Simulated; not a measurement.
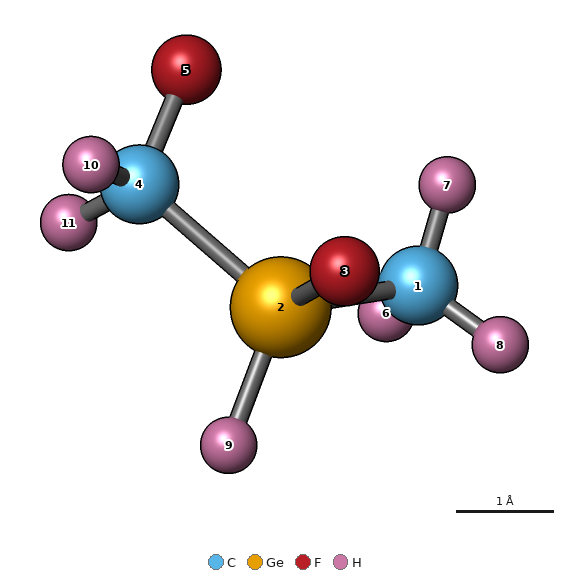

**Figure 1.** The structure as given in the input (ball-and-stick view, seen at a tilt; atoms are numbered from 1 in the order of the input). Sticks mark near contacts.

**Single-point calculation of C2H6F2Ge**

The run: single-point calculation of C2H6F2Ge, SMILES [CH3][GeH]([F])[CH2]F. Method and program: RKS wB97M-V/def2-TZVPP.

The geometry comes from this level: PBE0-D4/def2-TZVP. Figures and captions count atoms from 1; the log counts them from 0 in places.

Output
```
Functional definition: wB97M-V
  name "wB97M-V"
  cite "Mardirossian & Head-Gordon, J. Chem. Phys. 144, 214110 (2016) doi:10.1063/1.4952647"
  cite "Becke, J. Chem. Phys. 107, 8554 (1997) doi:10.1063/1.475007"
  cite "Vydrov & Van Voorhis, J. Chem. Phys. 133, 244103 (2010) doi:10.1063/1.3521275"
  # Of w^i u^j: cxij and so on, Table III.
  parameter omega = 0.3/bohr
  parameter cx = 0.15
  parameter cx01 = 1.007
  parameter cx10 = 0.259
  parameter css00 = 0.443
  parameter css04 = -1.437
  parameter css10 = -4.535
  parameter css20 = -3.390
  parameter css43 = 4.278
  parameter cos00 = 1.000
  parameter cos10 = 1.358
  parameter cos20 = 2.924
  parameter cos21 = -8.812
  parameter cos60 = -1.390
  parameter cos61 = 9.142
  parameter b = 6.0
  parameter c = 0.01
  gx(w, u) = 1 - cx + cx01*u + cx10*w
  gss(w, u) = css00 + css04*u^4 + css10*w + css20*w^2 + css43*w^4*u^3
  gos(w, u) = cos00 + cos10*w + (cos20 + cos21*u)*w^2 + (cos60 + cos61*u)*w^6
  exchange = spin_sum(e_x_unif_sr(omega)*gx(b97_w, b97_u_x)) + cx*exact_x_sr(omega) + exact_x_lr(omega)
  correlation = spin_sum(e_c_pw_mod_same_spin*gss(b97_w, b97_u_same))
      + integral(e_c_pw_mod_opposite_spin*gos(b97_w_opposite, b97_u_opposite)) + vv10(b, c)
1412 factors; their error is unknown
318 factors; integrals over basis functions are off by at most 7.3e-6 eV
mean field evaluation 1: about -64117.0738 eV, gradient 5.5e1 eV
mean field evaluation 2: about -64117.8613 eV, gradient 5.6e1 eV
mean field evaluation 4: about -64122.2282 eV, gradient 1.9e0 eV
mean field evaluation 8: about -64122.2444 eV, gradient 4.3e-2 eV
mean field evaluation 16: about -64122.3997 eV, gradient 1.3e-4 eV
mean field -64122.39973515 eV, -2356.4547265432 hartree, gradient 1.1e-5 eV, S^2 0.000000; 0 other end points of the search recorded, 0 dependent functions left out
the calculation of the forces begins
reference -64122.39978158 eV, -2356.4547282494 hartree; 34, 34 occupied and 222, 222 virtual orbitals, 1412 factors
Total energy: -64122.39978158 eV, -2356.4547282494 hartree
Atom 0 at    -1.014959     1.061198    -0.754327 Å, force    -0.009968     0.021338     0.005957 eV/Å
Atom 1 at     0.247368    -0.393794    -0.590288 Å, force    -0.121338    -0.104811     0.041862 eV/Å
Atom 2 at     1.742137     0.149698    -1.318826 Å, force     0.073375     0.029071    -0.027433 eV/Å
Atom 3 at     0.685867    -0.807862     1.284468 Å, force     0.025546    -0.332026    -0.198968 eV/Å
Atom 4 at     0.626429     0.341806     2.057260 Å, force    -0.023106     0.249903     0.134433 eV/Å
Atom 5 at    -1.994797     0.756744    -0.382258 Å, force     0.070006     0.030976    -0.028684 eV/Å
Atom 6 at    -0.664105     1.910537    -0.167860 Å, force    -0.030527    -0.062203    -0.044985 eV/Å
Atom 7 at    -1.108603     1.357822    -1.799085 Å, force     0.004840    -0.020734     0.083305 eV/Å
Atom 8 at    -0.132143    -1.674525    -1.358239 Å, force     0.032958     0.100007     0.065624 eV/Å
Atom 9 at     1.696073    -1.221238     1.352226 Å, force    -0.095097     0.028909    -0.001453 eV/Å
Atom 10 at    -0.018068    -1.537284     1.697630 Å, force     0.073311     0.059570    -0.029659 eV/Å
Dipole moment:    -0.450024    -0.288767     0.034759 e Å
```

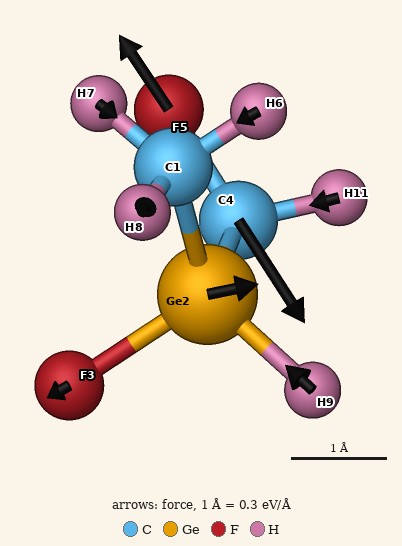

**Figure 2.** Forces on the atoms as black arrows (ball-and-stick view, seen at an oblique angle; atoms are numbered from 1 in the order of the input); the smallest are left out. The largest act on C4 (0.39 eV/Å); F5 (0.28 eV/Å); Ge2 (0.17 eV/Å); H9 (0.12 eV/Å). The geometry is not a stationary point of this energy.

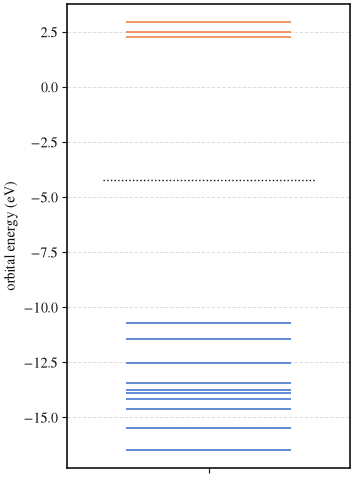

**Figure 3.** Orbital energies near the frontier; the dotted line parts filled from empty levels, and levels within 0.02 eV of each other stand side by side. Highest filled −10.72 eV, lowest empty 2.29 eV, 13.01 eV apart.

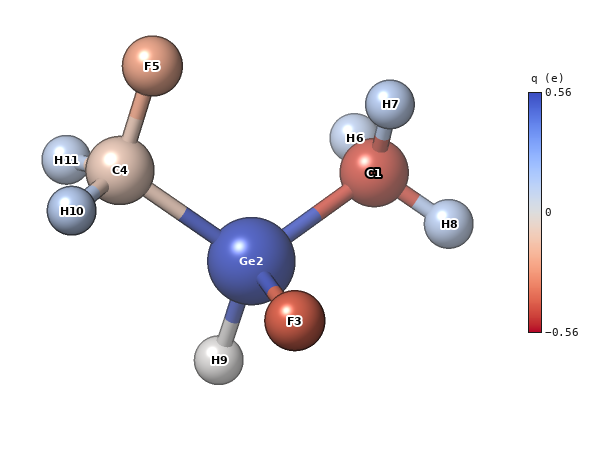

**Figure 4.** Mulliken charges, as the colour of each atom (ball-and-stick view, seen at a tilt; atoms are numbered from 1 in the order of the input). By element: C −0.45 to −0.10, Ge +0.53, F −0.40 to −0.23 and H 0.00 to +0.14 e.

This output came from the following input.

The input
```yaml
crystal:
  periodic: [false, false, false]
  atoms:
    - {symbol: C, position_ang: [-1.014959, 1.061198, -0.754327]}
    - {symbol: Ge, position_ang: [0.247368, -0.393794, -0.590288]}
    - {symbol: F, position_ang: [1.742137, 0.149698, -1.318826]}
    - {symbol: C, position_ang: [0.685867, -0.807862, 1.284468]}
    - {symbol: F, position_ang: [0.626429, 0.341806, 2.057260]}
    - {symbol: H, position_ang: [-1.994797, 0.756744, -0.382258]}
    - {symbol: H, position_ang: [-0.664105, 1.910537, -0.167860]}
    - {symbol: H, position_ang: [-1.108603, 1.357822, -1.799085]}
    - {symbol: H, position_ang: [-0.132143, -1.674525, -1.358239]}
    - {symbol: H, position_ang: [1.696073, -1.221238, 1.352226]}
    - {symbol: H, position_ang: [-0.018068, -1.537284, 1.697630]}
basis:
  gaussian: {orbitals: def2-TZVPP}
hamiltonian: {xc: {name: wB97M-V}}
output: {forces: true, orbitals: {seedname: orbitals}}
```

Command:
```bash
dft run in.yaml --threads 4 --pin off --events-out ev --progress --plain --max-ram 10444MiB
```

Key numbers

| quantity | value |
| --- | --- |
| outcome | converged |
| total energy | −64122.3998 eV |
| SCF solution under orbital rotations | stable |
| HOMO | −10.72 eV |
| LUMO | 2.29 eV |
| largest force (length of the vector) | 0.388 eV/Å |
| dipole moment | 2.57 D |
| hardware | 4 threads of Arm Neoverse V1, 23 GiB of memory available, shared host |
| wall time | 15 s (CPU time 57 s) |
| peak memory | 0.97 GiB |
